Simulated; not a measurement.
# H_O in SiO2 (P3_121), charge +1, part 2 of 2

One charge state (+1) of a hydrogen on a lattice site in SiO2 (P3_121), run in a cell of 72 host atoms with 1 O taken out and 1 H put in.

Plane-wave PAW DFT, PBE; relaxation and single points of a defect supercell at fixed charge in a uniform background.

So far: The structure; Relaxation, PBE.

## 3. Single point on the relaxed structure

Level of this step: plane-wave PAW DFT, PBE; single point of a charged defect supercell on the structure relaxed with PBE; PAW set soft_1.

This run also reports how far each state near the gap is spread.

The input, qp1.point/input.yaml:

```yaml
crystal:
  checkpoint: "../qp1.relax_smeared.run"
  host: checkpoint
total_charge: 1
basis:
  ecutwfc: 420
  xc_grid: 2
hamiltonian:
  xc: pbe
  pseudopotentials: { kind: paw, paw: { folder: soft_1 } }
kpoints:
  mp_grid: { grid: [1, 1, 1] }
scf:
  occupations: { method: fermi_dirac, width: 0.01 }
  max_iter: 100
output:
  forces: true
  eigenvalues: true
  charged_corrections:
    epsilon: [2.49, 2.49, 2.52]
    static_epsilon: [4.64, 4.64, 4.86]
    defect_position: [0.292776, 0.420713, 0.563902]
  eigenstates: { localisation: true }
  populations: true
  band_densities: [{ bands: [v1, v1] }, { bands: [c1, c1] }]
  write_density: true
  write_potential: true
  volumetric_format: npy
checkpoint:
  read: "../qp1.relax_smeared.run"
  write: "../qp1.point.run"
  compress: false
  write_wavefunctions: false
  write_every: 100000
```

Launch:

```sh
> dft run input.yaml --threads 4 --pin off --max-ram 7536MiB --backend cpu --events-out ev --progress --plain --runs-dir out
```

Numbers of over 12 decimals in the logs are rounded to 6 here.

Log:

```text
[...]
crystal.checkpoint: the structure is that of <dir>, a `relax` run, at its step 10: its result, under pbe at a charge of 1 e; 72 atoms read, 0 with a starting moment; crystal.structure_sha256 for this input is
[...]
Crystal: 72 atoms, lattice volume = 962.188 Å³
Basis set: ecut = 420 eV, 18793 PW (Γ), exchange–correlation on 144×144×150 points (8 copies of the dense FFT grid, shifted against one another)
Bands: 261, of which v1, the nominal top of the filled ones, is band 189 counted from 1 (188 counted from 0)
Symmetry: 1 space group operations
[...]
k-points: 1
[...]
Stability of the state it starts from, as read at its close in the unpolarized treatment: not read negative (Ritz values of 1 − χ₀K, real part plus size of imaginary part, from 1.0 to 1.3, by its mixing steps under no symmetry)
[...]
SCF iter   1: F=—  HF=-42028.301638 eV  |F-HF|=—  |Δ(HF+E_count)|=         —  Δρ=1.85e-6  dr2=2.83e-8  ethr=2.36e-11  ⟨swp⟩=5.0  Hψ=624  notcnv=0
[...]
SCF iter   2: F=-42028.301638 eV  HF=-42028.301638 eV  |F-HF|=3.33e-9  |Δ(HF+E_count)|=  7.28e-11  Δρ=6.28e-7  dr2=4.77e-9  ethr=7.48e-12  ⟨swp⟩=9.0  Hψ=1595  notcnv=0
SCF 1 converged in 2 iterations: F = -42028.301638 eV  dr2 = 4.77e-9
[...]
SCF converged after 2 iterations
Free energy (F): -42028.301638 eV
[...]
Internal energy: -42028.301638 eV  (E = F + TS)
E sigma→0 (E₀):  -42028.301638 eV
Fermi energy:    4.119352 eV
[...]
--- Forces (eV/Å), atoms counted from 1 ---
  atom   1  Si    -0.00032317     0.00079040     0.00067329
  atom   2  Si    -0.00343494    -0.00029257    -0.00477178
  [... 1 atom left out ...]
  atom   4  O      0.00232485    -0.00117267     0.00173756
  [... 4 atoms left out ...]
  atom   9  O     -0.00178891    -0.00202555     0.00084984
  atom  10  Si    -0.00204525    -0.00528149    -0.00418682
  [... 3 atoms left out ...]
  atom  14  H      0.00546017     0.00120498     0.00126100
  atom  15  O     -0.00060224     0.00081507    -0.00264500
  atom  16  O     -0.00026081     0.00299943    -0.00178681
  [... 9 atoms left out ...]
  atom  26  O      0.00041428    -0.00047910     0.00137609
  [... 3 atoms left out ...]
  atom  30  Si    -0.00361812    -0.00274378     0.00368769
  [... 3 atoms left out ...]
  atom  34  O      0.00122681     0.00238418     0.00117217
  atom  35  O     -0.00182463     0.00349340    -0.00286447
  [... 37 atoms left out ...]
  max |Σ_I F_I| component: 1.36e-5 eV/Å
[...]
F Makov-Payne    = n/a  (the rows are of the electrons' constant alone; dft place-levels tells what screens the charge)
[...]
--- Band table (eV) ---
[...]
--- Löwdin populations: 72 sites ---
  site symbol       q [e]
     0     Si      2.2642
     1     Si      2.2568
  [... 1 atom left out ...]
     3      O      6.7328
  [... 4 atoms left out ...]
     8      O      6.7327
     9     Si      2.3377
  [... 3 atoms left out ...]
    13      H      1.1839
    14      O      6.7311
    15      O      6.7341
  [... 9 atoms left out ...]
    25      O      6.7558
  [... 3 atoms left out ...]
    29     Si      2.3248
  [... 3 atoms left out ...]
    33      O      6.7297
    34      O      6.7270
  [... 37 atoms left out ...]
  spilling = 0.013667 (of n_electrons = 378.000000)
--- Band densities, each state counted as filled ---
  window                                       electrons  max residual (eV)  cut levels
  bands: [v1, v1]                               2.000000             1.4e-9           0
  bands: [c1, c1]                               2.000000             3.5e-5           0
```

The job ended after 5.6 s (4 threads of Arm Neoverse V1, shared host; peak memory 1.1 GiB; 20 s of CPU time).

From eigenstates.tsv, first k-point; energies on the run's zero. The participation number counts the atoms that a state is spread over, of 72; bands count from 0.

| spin | band | energy (eV) | occupation | participation | largest share on | share |
| --- | --- | --- | --- | --- | --- | --- |
| both | 183 | 1.804 | 2.00 | 24.4 | O62 | 0.11 |
| both | 184 | 1.822 | 2.00 | 26.4 | O36 | 0.08 |
| both | 185 | 1.857 | 2.00 | 21.6 | O41 | 0.11 |
| both | 186 | 1.926 | 2.00 | 31.6 | O6 | 0.05 |
| both | 187 | 1.930 | 2.00 | 33.1 | O18 | 0.06 |
| both | 188 | 1.950 | 2.00 | 26.8 | O25 | 0.08 |
| both | 189 | 6.287 | 0.00 | 6.4 | H14 | 0.26 |
| both | 190 | 7.665 | 0.00 | 69.2 | O31 | 0.02 |
| both | 191 | 9.070 | 0.00 | 16.5 | H14 | 0.20 |
| both | 192 | 9.169 | 0.00 | 11.7 | H14 | 0.24 |
| both | 193 | 9.467 | 0.00 | 22.2 | Si30 | 0.14 |

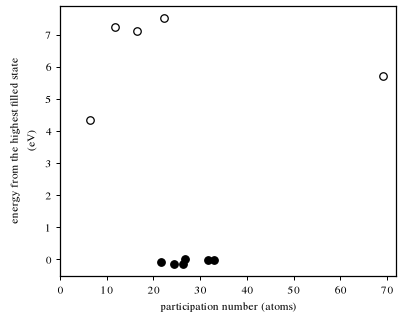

States next to the filling edge at the first k-point: energy against spread. Filled marks are occupied, open marks empty.

Under PBE at the zone centre alone, the highest filled state is spread over 27 of 72 atoms, and the lowest empty one, 4.34 eV above it, is spread over 6 of 72 atoms.

Valence electrons by atom (Löwdin), nearest atoms first, with the excess over far atoms of the same element, which can also hold differences between inequivalent host sites (the log counts sites from 0):

| atom | distance from the centre (Å) | electrons | excess |
| --- | --- | --- | --- |
| H14 | 0.19 | 1.184 | - |
| Si30 | 1.69 | 2.325 | 0.061 |
| Si10 | 1.72 | 2.338 | 0.074 |
| O34 | 2.44 | 6.730 | -0.022 |
| O4 | 2.55 | 6.733 | -0.019 |
| O9 | 2.57 | 6.733 | -0.019 |
| O15 | 2.61 | 6.731 | -0.020 |
| O35 | 2.62 | 6.727 | -0.024 |

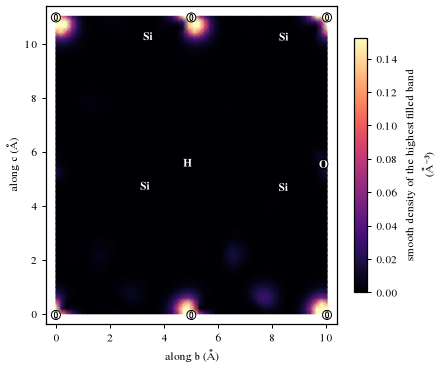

Smooth density of the highest filled band in the bc plane at fractional x = 0.293, through the centre, with atoms of Si and O and H within 0.45 Å of it.

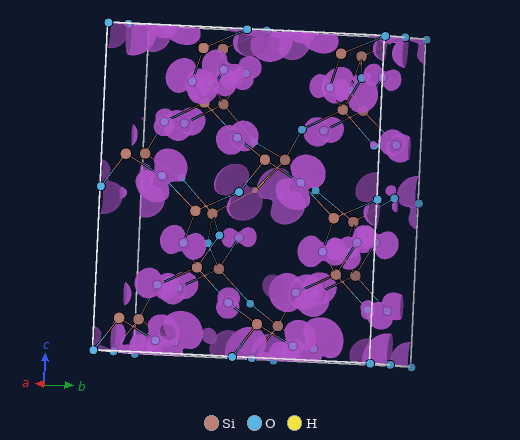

Surface of smooth density of the highest filled band = 0.01 Å⁻³, which holds about 70 % of the integral of its size. Bonds to atoms that aren't drawn are left out.

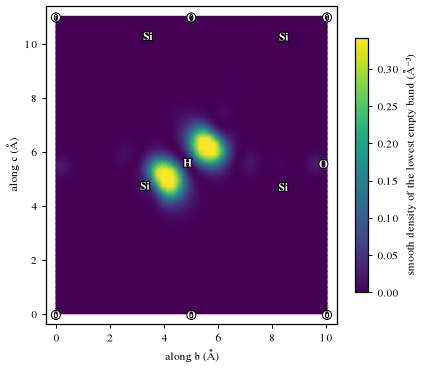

Smooth density of the lowest empty band in the bc plane at fractional x = 0.293, through the centre, with atoms of Si and O and H within 0.45 Å of it.

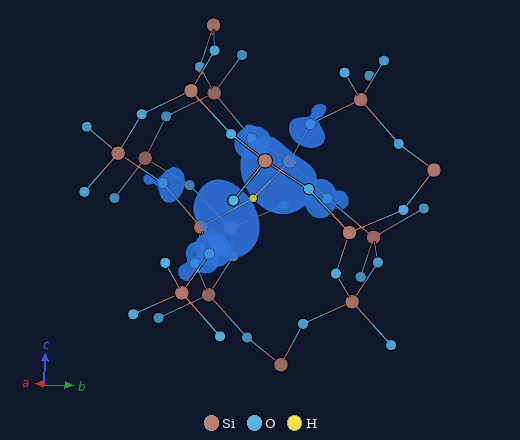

Surface of smooth density of the lowest empty band = 0.04 Å⁻³, which holds about 70 % of the integral of its size. Atoms within 5.5 Å of the centre are drawn. Bonds to atoms that aren't drawn are left out.

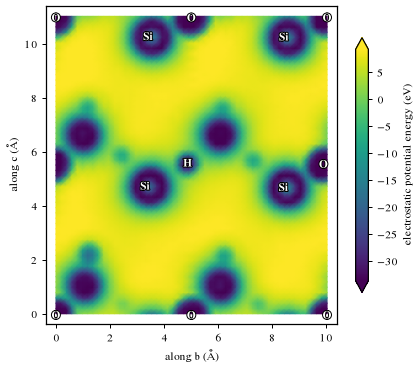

Electrostatic potential energy in the bc plane at fractional x = 0.293, through the centre, with atoms of Si and O and H within 0.45 Å of it. With pseudopotentials it is smooth inside the atoms' cores, unlike the true potential.

From the caveats of place-levels on the PBE run of this state at the zone centre alone, each cut to its opening words:

- charge +1: its only k-point is the zone centre, where a defect's energies can be off by tenths of an eV or more
- charge +1: its displacements don't fall off away from the defect: farther atoms stand 0.029 Å off the host's places

## 4. Summary of results

```yaml
charge: +1
total_moment: none, the run has no spin polarisation
energy_gained_in_the_first_finished_relaxation_of_this_state_as_set_up: 3.76 eV, from the randomly displaced start
largest_displacement_from_the_ideal_sites: 0.28 Å
neighbours_of_h14: Si 1.66, Si 1.69, O 2.53, O 2.54, O 2.56, O 2.56, O 2.57, O 2.58 Å
move_of_h14_off_its_site: 0.20 Å
highest_filled_state_at_the_first_k_point: spread over 27 of 72 atoms
lowest_empty_state_at_the_first_k_point: 4.34 eV above it, spread over 6 of 72 atoms
```

In words: At charge +1 the cell relaxes by 3.76 eV from its start (a figure that depends in part on that start) in its first finished relaxation; after the last one (PBE) atoms stand up to 0.28 Å from the ideal sites; at the first k-point the highest filled state is spread over 27 of 72 atoms and the lowest empty one lies 4.34 eV above it. place-levels (PBE) holds charge +1 at 0 μB. The energy fell by 3.759 eV from the randomly displaced start; against the sites as typed, O34 ends farthest off, by 0.28 Å, once the mean shift is taken out. Against a neutral run at the same places, place-levels reads the difference in charge as narrow (1.44 Å where it is widest against the cell, wide from 1.51 Å); the carrier so read can be that of either run. Keep in mind: sampling at the zone centre alone can move energies of charged and open-shell states by tenths of an eV or more in cells of this size; PBE makes the gap too small and tends to spread out bound carriers.

[Logs are printed without paths, hosts, clocks, repeated set-up lines and the standing remarks that a program may print on its own settings, such as how far it seeks lower states.]

[Hosts, paths, dates, database ids (printed as entryN), source tags and the programs' standing remarks are cut or masked in the printed files.]

[A defect's name tells the site on which it was built; relaxed atoms can leave that site.]

[For some hosts the program warned that the k-mesh of the response run may be too coarse for force constants and the static dielectric constant; such warnings are not shown here.]
